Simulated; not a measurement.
# AlN (F-43m) under uniaxial strain along [001], part 2 of 3

Aim: how do the optical modes of AlN (F-43m) shift and split under this strain?

DFT LDA, scalar-relativistic, plane waves, PAW; PAW set soft_1.

So far. Step 3 (Tight relaxation): The forces vanish by symmetry and the pressure is 0.001 GPa, within the tolerances set. The cell now holds 10.23 Å³/atom.

## (4) Zone-centre response at rest

The modes at rest are the reference of the series, and the response to a field gives the dielectric tensor and the Born charges.

The input, input.yaml:

```yaml
crystal:
  lattice:
    - [0.0, 2.1710445643, 2.1710445643]
    - [2.1710445643, 0.0, 2.1710445643]
    - [2.1710445643, 2.1710445643, 0.0]
  atoms:
    - { symbol: "N", position: [0.25, 0.25, 0.25] }
    - { symbol: Al, position: [0.0, 0.0, 0.0] }
kpoints:
  mp_grid: { grid: [12, 12, 12] }
hamiltonian:
  xc: lda
  pseudopotentials: { kind: paw, paw: { folder: soft_1 }, xc_functional: pbe }
scf:
  occupations: { method: fixed }
output:
  eigenvalues: true
phonons:
  method: dfpt
  dielectric: true
  rigid_motions: translations
```

Started as:

```console
$ dft run input.yaml --threads 4 --pin off --max-ram 10240MiB --backend cpu --events-out ev --progress --plain --runs-dir out
```

Numbers of over 12 decimals in the logs are rounded to 6 here.

The log of the run:

```text
[...]
Crystal: 2 atoms, lattice volume = 20.466 Å³
Basis set: ecut = 420 eV, 411 PW (Γ), exchange–correlation on 48×48×48 points (8 copies of the dense FFT grid, shifted against one another)
Bands: 8, of which v1, the nominal top of the filled ones, is band 4 counted from 1 (3 counted from 0)
Symmetry: 24 space group operations
k-points: 280 of 1728 (irreducible under 4 space group operations, time reversal used)
[...]
SCF iter   1: F=—  HF=-891.330859 eV  |F-HF|=—  |Δ(HF+E_count)|=         —  Δρ=1.37e-1  dr2=4.64e0  ethr=3.10e-3  ⟨swp⟩=4.1  Hψ=14596  notcnv=0  defer=5
[...]
SCF iter   8: F=-889.811233 eV  HF=-889.811233 eV  |F-HF|=7.96e-13  |Δ(HF+E_count)|=  1.89e-10  Δρ=1.39e-7  dr2=1.50e-12  ethr=1.25e-12  ⟨swp⟩=5.7  Hψ=9878  notcnv=0
SCF 1 converged in 8 iterations: F = -889.811233 eV  dr2 = 1.50e-12
[...]
NSCF: frozen V_eff on 1 k-points
DFPT response loops at Γ: preconditioner auto → none (the input reference at scf.mixing.eps_inf says where Resta's filter doesn't serve); β = 0.50; Broyden in place of MSR1
SCF converged after 8 iterations
Free energy (F): -889.811233 eV
[...]
Internal energy: -889.811233 eV  (E = F + TS)
E sigma→0 (E₀):  -889.811233 eV
Fermi energy:    6.855612 eV
[...]
--- Band table (eV; the first three rows and the last of 280) ---
[...]
--- Phonons (Γ-DFPT): 2 representative perturbations + reference, on 280 of 1728 k-points (Σ response iterations 6) ---
  k mesh reduced under 4 symmetry operations, with k and −k counted as one. Each operation leaves every solved perturbation unchanged. A smaller set is not considered because the run solves the response to a homogeneous field
  ASR residual: 6.967e-5 → 0.000e0 eV/Å²; symmetrization residual: 1.905e-7 eV/Å²
  ASR residual per site (eV/Å²): 6.97e-5 2.04e-5
  Γ frequencies (cm⁻¹): 0.00 0.00 0.00 664.97 664.97 664.97
  ε∞ (high-frequency dielectric tensor):
        4.538986     0.000000     0.000000
       -0.000000     4.538986     0.000000
        0.000000     0.000000     4.538986
  ε⁰ (static dielectric tensor: ions relaxed, cell fixed):
        8.356664     0.000000     0.000000
       -0.000000     8.356664     0.000000
        0.000000     0.000000     8.356664
  ε⁰ − ε∞ (ionic part):
        3.817678    -0.000000     0.000000
       -0.000000     3.817678     0.000000
        0.000000     0.000000     3.817678
  softest optical mode at Γ: 664.97 cm⁻¹; the repairs (sum rule, projections) moved no ω² at Γ by more than (1.17 cm⁻¹)²
  Born effective charges Z* (e; rows j = field, columns β = displacement):
    site 0:
        -2.54439    0.00000   -0.00000
        -0.00000   -2.54439   -0.00000
        -0.00000    0.00000   -2.54439
    site 1:
         2.54439   -0.00000    0.00000
         0.00000    2.54439    0.00000
         0.00000    0.00000    2.54439
  Z* charge neutrality: 8.038e-6 e pre-enforcement
  k-mesh period / interband length: 36.8 Å / 1.68 Å = 21.91 at k = (0.0000, 0.0000, 0.0000), direct gap 4.387 eV — 14 or more, which is no proof of convergence
  optical modes at Γ without the LO–TO term, one row a degenerate level:
      ω (cm⁻¹)  modes    IR ((D/Å)²/amu)
        664.97      3            48.5963
  optical modes at Γ + LO–TO along q̂ = [1.0000, 0.0000, 0.0000]:
      ω (cm⁻¹)  modes    IR ((D/Å)²/amu)
        664.97      2            32.3975
        902.28      1            16.1988
  optical modes at Γ + LO–TO along q̂ = [0.0000, 1.0000, 0.0000]:
      ω (cm⁻¹)  modes    IR ((D/Å)²/amu)
        664.97      2            32.3975
        902.28      1            16.1988
  optical modes at Γ + LO–TO along q̂ = [0.0000, 0.0000, 1.0000]:
      ω (cm⁻¹)  modes    IR ((D/Å)²/amu)
        664.97      2            32.3975
        902.28      1            16.1988
```

The job ended after 4.6 s (4 threads of Arm Neoverse V2, shared host; peak memory 0.41 GiB; 17 s of CPU time).

The column dr2 measures how far the density is from self-consistency, as an energy; F and HF (Harris–Foulkes) agree once it is small.

Numbers from this step:

```
sum-rule residual before enforcement                    : 6.97e-5 eV/Å²
miss of the charge sum rule                             : 8.04e-6 e
point group                                             : -43m
highest optical mode at the zone centre (no LO-TO term) : 665.0 cm⁻¹
lowest optical zone-centre mode                         : 665.0 cm⁻¹
mean high-frequency dielectric constant                 : 4.539
largest Born charge (third of the trace)                : -2.544 e
mean static dielectric constant                         : 8.357
top of the zone-centre spectrum with the field          : 902.3 cm⁻¹
```

Without the LO-TO term. Patterns of degenerate modes are one choice out of their space. The modes at Γ (shares of kinetic energy by element, %):

```csv
mode,frequency (cm⁻¹),symmetry,N %,Al %
1,0.0,acoustic,34,66
2,0.0,acoustic,34,66
3,0.0,acoustic,34,66
4,665.0,T2,66,34
5,665.0,T2,66,34
6,665.0,T2,66,34
```

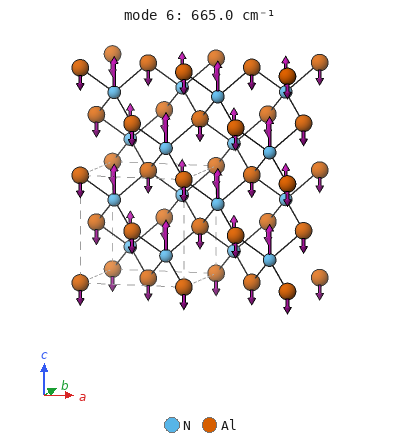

Displacement patterns of mode 6 at Γ; arrows are exaggerated. Bonds to atoms that aren't drawn are left out. 2×1×2 conventional cells are drawn. Some periodic images of atoms are drawn too.

Optical modes at the zone centre, without and with the macroscopic field of the longitudinal modes; each column is sorted by frequency, so a row need not hold one and the same mode. Modes with and without the field, by row:

```csv
rank among optical modes,no field (cm⁻¹),"q along (1, 0, 0) (cm⁻¹)"
1,665,665
2,665,665
3,665,902.3
```

Born charge (rows field, columns displacement) (e), principal values of the symmetric part by kind of site:

```csv
atom,atoms with these values,low,middle,high,mean
N1,1,-2.54,-2.54,-2.54,-2.54
Al2,1,2.54,2.54,2.54,2.54
```

In full for Al2:

```
2.54 0.00 0.00
0.00 2.54 0.00
0.00 0.00 2.54
```

High-frequency dielectric tensor:

```
4.54 0.00 0.00
0.00 4.54 0.00
0.00 0.00 4.54
```

Static dielectric tensor (ions relaxed, fixed cell):

```
8.36 0.00 0.00
0.00 8.36 0.00
0.00 0.00 8.36
```

Transverse modes. Infrared lines, with heights relative to the strongest:

```csv
position (cm⁻¹),label,relative intensity
665,T2,100
```

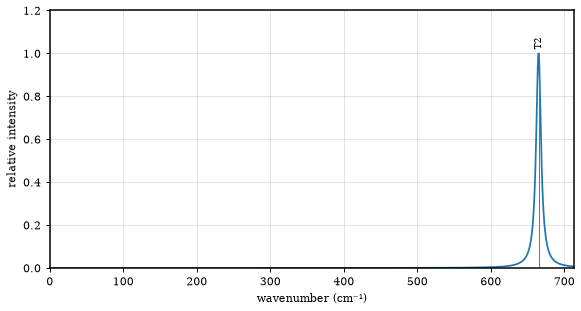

The infrared spectrum, broadened with Lorentzians of width 8 cm⁻¹; bars mark the lines.

Before it was imposed, the acoustic sum rule was missed by 7.0e-5 eV/Å² and the charge sum rule by 8.0e-6 e. Small misses are needed for a sound result but don't prove that mesh and cutoff are converged. The lowest optical mode is real, 665 cm⁻¹.

## (5) A member of the series: uniaxial strain of +4 % along [001]

The cell takes a uniaxial strain of +4 % along [001]. The strained length and the angles are held, while the rest of the cell and the atoms relax.

input.yaml, the sections that differ from step 4:

```yaml
crystal:
  lattice:
    - [0.0, 2.1491048749, 2.2578863468]
    - [2.1491048749, 0.0, 2.2578863468]
    - [2.1491048749, 2.1491048749, 0.0]
  atoms:
    - { symbol: "N", position: [0.25, 0.25, 0.25] }
    - { symbol: Al, position: [0.0, 0.0, 0.0] }
  conventional_axes: [[-1, 1, 1], [1, -1, 1], [1, 1, -1]]
output:
  forces: true
  stress: true
  eigenvalues: true
relax:
  adjacent_minimum: "off"
  f_tol: 0.001
  max_steps: 60
  cell: { stress_tol: 0.01, fix: [c, angles] }
# kpoints, hamiltonian, scf: as in step 4
# phonons: removed
```

The log of the run:

```text
[...]
Crystal: 2 atoms, lattice volume = 20.857 Å³
Basis set: ecut = 420 eV, 403 PW (Γ)
Bands: 8, of which v1, the nominal top of the filled ones, is band 4 counted from 1 (3 counted from 0)
Symmetry: 8 space group operations
[...]
k-points: 163 of 1728 (time reversal used)
[...]
P = ⅓ Tr σ = -2.7980 GPa (-27.980 kbar)
--- Band table (eV; the first three rows and the last of 163) ---
[...]
--- Relaxed structure (4 steps of the walk, 4 accepted, 2 SCFs on fresh bases) ---
[...]
cell:  # Å, volume = 20.7260 Å³
    - [0, 2.142355, 2.2578863468]
    - [2.142355, 0, 2.2578863468]
    - [2.142355, 2.142355, 0]
  atoms:
    - { symbol: N, position: [0.25, 0.25, 0.25] }
    - { symbol: Al, position: [0, 0, 0] }
[key lines of the parts left out:]
SCF converged after 4 iterations
Free energy (F): -889.791111 eV
Fermi energy:    6.833459 eV
```

The job ended after 4.3 s (4 threads; peak memory 0.31 GiB).

Relaxation path:

```csv
step,energy less that of the first step (eV),largest force component (eV/Å),pressure (GPa),volume (Å³)
1,0.0000,0.0000,-4.01,20.86
2,-0.0006,0.0000,-3.37,20.79
3,-0.0009,0.0000,-2.79,20.73
4*,-0.0006,0.0000,-2.82,20.73
5,-0.0006,0.0000,-2.80,20.73
6*,-0.0006,0.0000,-2.80,20.73
```

Relaxation steps marked * repeat the geometry before them on a plane-wave basis chosen anew for their cell, so energy and pressure can jump there.

The run keeps the 8 symmetry operations that it works with, so distortions that break them were not tested.

```csv
"conventional cell, symmetrised",before,after,change
a (Å),3.039,3.030,-0.3 %
b (Å),3.039,3.030,-0.3 %
c (Å),4.516,4.516,-0.0 %
volume (Å³/atom),10.43,10.36,-0.6 %
```

Final coordinates:

```
N Al
1.0
     0.00000    2.14236    2.25789
     2.14236    0.00000    2.25789
     2.14236    2.14236    0.00000
N Al
1 1
Direct
  0.25000 0.25000 0.25000
  0.00000 0.00000 0.00000
```

Numbers from this step:

```yaml
pressure: -2.798 GPa
gap_on_the_k_mesh: 3.072 eV
volume_per_atom: 10.36 Å³
```

The forces vanish by symmetry.

The cell shrank by 0.6 % in volume.

## (6) Modes of this member: uniaxial strain of +4 % along [001]

The zone-centre modes follow for uniaxial strain of +4 % along [001], with the response to a field.

input.yaml, the sections that differ from step 5:

```yaml
crystal:
  lattice:
    - [0.0, 2.1423551838, 2.2578863468]
    - [2.1423551838, 0.0, 2.2578863468]
    - [2.1423551838, 2.1423551838, 0.0]
  atoms:
    - { symbol: "N", position: [0.25, 0.25, 0.25] }
    - { symbol: Al, position: [0.0, 0.0, 0.0] }
output:
  eigenvalues: true
phonons:
  method: dfpt
  dielectric: true
  rigid_motions: translations
# kpoints, hamiltonian, scf: as in step 5
# relax: removed
```

The log of the run:

```text
[...]
Crystal: 2 atoms, lattice volume = 20.726 Å³
Basis set: ecut = 420 eV, 403 PW (Γ), exchange–correlation on 48×48×48 points (8 copies of the dense FFT grid, shifted against one another)
Bands: 8, of which v1, the nominal top of the filled ones, is band 4 counted from 1 (3 counted from 0)
Symmetry: 8 space group operations
k-points: 868 of 1728 (irreducible under 1 space group operation, time reversal used)
[...]
SCF iter   1: F=—  HF=-891.275579 eV  |F-HF|=—  |Δ(HF+E_count)|=         —  Δρ=1.34e-1  dr2=4.57e0  ethr=3.10e-3  ⟨swp⟩=4.1  Hψ=45235  notcnv=0  defer=28
[...]
SCF iter   8: F=-889.791111 eV  HF=-889.791111 eV  |F-HF|=1.14e-13  |Δ(HF+E_count)|=  1.65e-10  Δρ=1.28e-7  dr2=1.31e-12  ethr=1.25e-12  ⟨swp⟩=5.7  Hψ=30933  notcnv=0
SCF 1 converged in 8 iterations: F = -889.791111 eV  dr2 = 1.31e-12
[...]
SCF converged after 8 iterations
Free energy (F): -889.791111 eV
[...]
Internal energy: -889.791111 eV  (E = F + TS)
E sigma→0 (E₀):  -889.791111 eV
Fermi energy:    6.833458 eV
[...]
--- Band table (eV; the first three rows and the last of 868) ---
[...]
k mesh reduced under 1 symmetry operation, with k and −k counted as one. Each operation leaves every solved perturbation unchanged. A smaller set is not considered because the run solves the response to a homogeneous field
  ASR residual: 7.782e-5 → 0.000e0 eV/Å²; symmetrization residual: 8.123e-7 eV/Å²
  ASR residual per site (eV/Å²): 7.78e-5 1.96e-5
  Γ frequencies (cm⁻¹): 0.00 0.00 0.00 642.08 642.08 665.83
  ε∞ (high-frequency dielectric tensor):
        4.580226     0.000000     0.000000
        0.000000     4.580226     0.000000
       -0.000000     0.000000     4.567323
  ε⁰ (static dielectric tensor: ions relaxed, cell fixed):
        8.605504     0.000000    -0.000000
        0.000000     8.605504    -0.000000
       -0.000000     0.000000     8.431215
  ε⁰ − ε∞ (ionic part):
        4.025279     0.000000    -0.000000
        0.000000     4.025279    -0.000000
       -0.000000    -0.000000     3.863892
[...]
Born effective charges Z* (e; rows j = field, columns β = displacement):
    site 0:
        -2.53869   -0.00000    0.00000
         0.00000   -2.53869   -0.00000
         0.00000    0.00000   -2.57928
    site 1:
         2.53869    0.00000   -0.00000
        -0.00000    2.53869    0.00000
        -0.00000   -0.00000    2.57928
  Z* charge neutrality: 9.203e-6 e pre-enforcement
[...]
optical modes at Γ without the LO–TO term, one row a degenerate level:
      ω (cm⁻¹)  modes    IR ((D/Å)²/amu)
        642.08      2            32.2525
        665.83      1            16.6460
  optical modes at Γ + LO–TO along q̂ = [1.0000, 0.0000, 0.0000]:
      ω (cm⁻¹)  modes    IR ((D/Å)²/amu)
        642.08      1            16.1263
        665.83      1            16.6460
        880.11      1            16.1263
  optical modes at Γ + LO–TO along q̂ = [0.0000, 1.0000, 0.0000]:
      ω (cm⁻¹)  modes    IR ((D/Å)²/amu)
        642.08      1            16.1263
        665.83      1            16.6460
        880.11      1            16.1263
  optical modes at Γ + LO–TO along q̂ = [0.0000, 0.0000, 1.0000]:
      ω (cm⁻¹)  modes    IR ((D/Å)²/amu)
        642.08      2            32.2525
        904.65      1            16.6460
```

Run time: 19 s. Hardware: 4 threads; peak memory 0.7 GiB.

This step gave:

| Quantity | Value |
| --- | --- |
| sum-rule residual before enforcement | 7.78e-5 eV/Å² |
| miss of the charge sum rule | 9.20e-6 e |
| point group | -42m |
| highest optical mode at the zone centre (no LO-TO term) | 665.8 cm⁻¹ |
| lowest optical zone-centre mode | 642.1 cm⁻¹ |
| mean high-frequency dielectric constant | 4.576 |
| largest Born charge (third of the trace) | -2.552 e |
| mean static dielectric constant | 8.547 |
| top of the zone-centre spectrum with the field | 904.6 cm⁻¹ |

Without the LO-TO term. Patterns of degenerate modes are one choice out of their space. Modes at Γ, with each element's share of the kinetic energy:

```csv
mode,frequency (cm⁻¹),symmetry,N %,Al %
1,0.0,acoustic,34,66
2,0.0,acoustic,34,66
3,0.0,acoustic,34,66
4,642.1,E,66,34
5,642.1,E,66,34
6,665.8,B2,66,34
```

Transverse modes. Infrared lines, with heights relative to the strongest:

```csv
position (cm⁻¹),label,relative intensity
642,E,100
666,B2,52
```

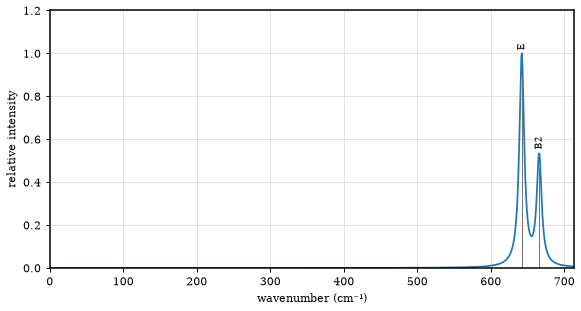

The infrared spectrum, broadened with Lorentzians of width 8 cm⁻¹; bars mark the lines.

Without the LO-TO term the lowest optical mode is real, 642 cm⁻¹, and the highest lies at 665.8 cm⁻¹.

## (7) A member of the series: uniaxial strain of -4 % along [001]

The cell takes a uniaxial strain of -4 % along [001]. The strained length and the angles are held, while the rest of the cell and the atoms relax.

input.yaml, the sections that differ from step 6:

```yaml
crystal:
  lattice:
    - [0.0, 2.1953328672, 2.0842027819]
    - [2.1953328672, 0.0, 2.0842027819]
    - [2.1953328672, 2.1953328672, 0.0]
  atoms:
    - { symbol: "N", position: [0.25, 0.25, 0.25] }
    - { symbol: Al, position: [0.0, 0.0, 0.0] }
  conventional_axes: [[-1, 1, 1], [1, -1, 1], [1, 1, -1]]
output:
  forces: true
  stress: true
  eigenvalues: true
relax:
  adjacent_minimum: "off"
  f_tol: 0.001
  max_steps: 60
  cell: { stress_tol: 0.01, fix: [c, angles] }
# kpoints, hamiltonian, scf: as in step 6
# phonons: removed
```

The log of the run:

```text
[...]
Crystal: 2 atoms, lattice volume = 20.090 Å³
Basis set: ecut = 420 eV, 395 PW (Γ)
Bands: 8, of which v1, the nominal top of the filled ones, is band 4 counted from 1 (3 counted from 0)
Symmetry: 8 space group operations
[...]
k-points: 163 of 1728 (time reversal used)
[...]
P = ⅓ Tr σ = 2.0390 GPa (20.390 kbar)
--- Band table (eV; the first three rows and the last of 163) ---
[...]
--- Relaxed structure (5 steps of the walk, 5 accepted, 2 SCFs on fresh bases) ---
[...]
cell:  # Å, volume = 20.2463 Å³
    - [0, 2.203881, 2.0842027819]
    - [2.203881, 0, 2.0842027819]
    - [2.203881, 2.203881, 0]
  atoms:
    - { symbol: N, position: [0.250000, 0.250000, 0.250000] }
    - { symbol: Al, position: [0, 0, 0] }
[key lines of the parts left out:]
SCF converged after 5 iterations
Free energy (F): -889.794304 eV
Fermi energy:    7.124073 eV
```

Run time: 4.7 s. Hardware: 4 threads; peak memory 0.32 GiB.

The steps of the relaxation:

```csv
step,energy less that of the first step (eV),largest force component (eV/Å),pressure (GPa),volume (Å³)
1,0.0000,0.0000,3.80,20.09
2,-0.0005,0.0000,2.95,20.16
3,-0.0005,0.0000,2.05,20.24
4,-0.0005,0.0000,2.04,20.24
5*,-0.0009,0.0000,2.08,20.24
6,-0.0009,0.0000,2.04,20.25
7*,-0.0009,0.0000,2.04,20.25
```

Relaxation steps marked * repeat the geometry before them on a plane-wave basis chosen anew for their cell, so energy and pressure can jump there.

The run keeps the 8 symmetry operations that it works with, so distortions that break them were not tested.

```csv
"conventional cell, symmetrised",before,after,change
a (Å),3.105,3.117,+0.4 %
b (Å),3.105,3.117,+0.4 %
c (Å),4.168,4.168,+0.0 %
volume (Å³/atom),10.04,10.12,+0.8 %
```

Final coordinates:

```xyz
2
Lattice="0.0000 2.2039 2.0842 2.2039 0.0000 2.0842 2.2039 2.2039 0.0000" Properties=species:S:1:pos:R:3 pbc="T T T"
N     1.1019    1.1019    1.0421
Al    0.0000    0.0000    0.0000
```

Numbers from this step:

| Quantity | Value |
| --- | --- |
| pressure | 2.039 GPa |
| gap on the k-mesh | 2.960 eV |
| volume per atom | 10.12 Å³ |

The forces vanish by symmetry.

The cell grew by 0.8 % in volume.

(Continued in part 3 of 3.)

[Logs are printed without paths, hosts, clocks, repeated set-up lines and the standing remarks that a program may print on its own settings, such as how far it seeks lower states.]

[Hosts, paths, dates, database ids (printed as entryN), source tags and the programs' standing remarks are cut or masked in the printed files.]
